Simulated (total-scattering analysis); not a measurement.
# Rutile-type TiO₂ on heating

576 atoms of rutile-type TiO₂ were heated step by step at zero pressure. The method: classical molecular dynamics, Morse and Coulomb pair potential with partial charges (Pedone, Malavasi, Menziani, Cormack and Segre, J. Phys. Chem. B 110, 11780 (2006)). Each point is an average over 5.2 ps; the energy holds the mean potential energy and 3/2 kT of motion. The run at 2900 K is left out, neither a sound crystal nor a full liquid.

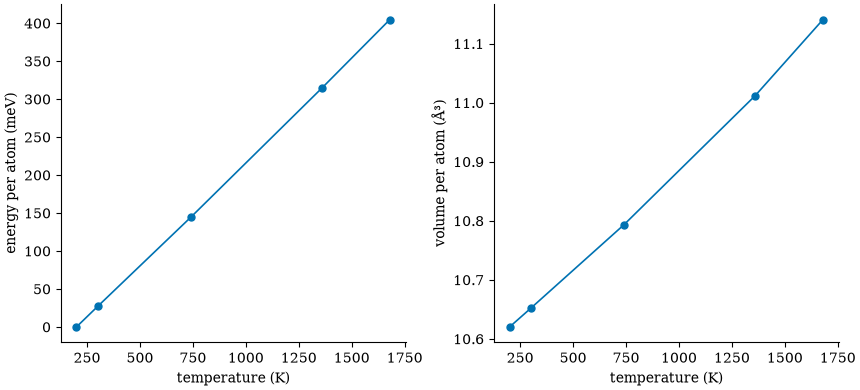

In the crystal the energy rises in a nearly straight line. Up to 740 K its slope is 3.10 k per atom (k is Boltzmann's constant). Classical mechanics gives 3 k for atoms on harmonic springs, half in motion and half in the springs: the rule of Dulong and Petit. Quantum effects, which this run leaves out, would lower it at low temperature. The volume per atom grows with it. A straight line up to 740 K means a linear expansion coefficient of 10 × 10⁻⁶ per K (a third of the relative slope of the volume). That is this potential's value, not a measured one. None of the runs shown melted in its few picoseconds. A small perfect crystal without a surface can be heated well beyond its melting point before it melts.

| T (K) | state | energy from the first point (meV/atom) | volume (Å³/atom) |
| --- | --- | --- | --- |
| 200 | crystal | 0.0 | 10.620 |
| 300 | crystal | 27.0 | 10.652 |
| 740 | crystal | 144.5 | 10.793 |
| 1360 | crystal | 314.8 | 11.012 |
| 1680 | crystal | 404.8 | 11.141 |

Values given without a source come from calculations.

Cost of the run (LAMMPS, dynamics of 58035 steps in all, TiO2, 576 atoms): 3 min of wall time on 1 thread of AMD EPYC 9R14 (Zen 4), shared host.
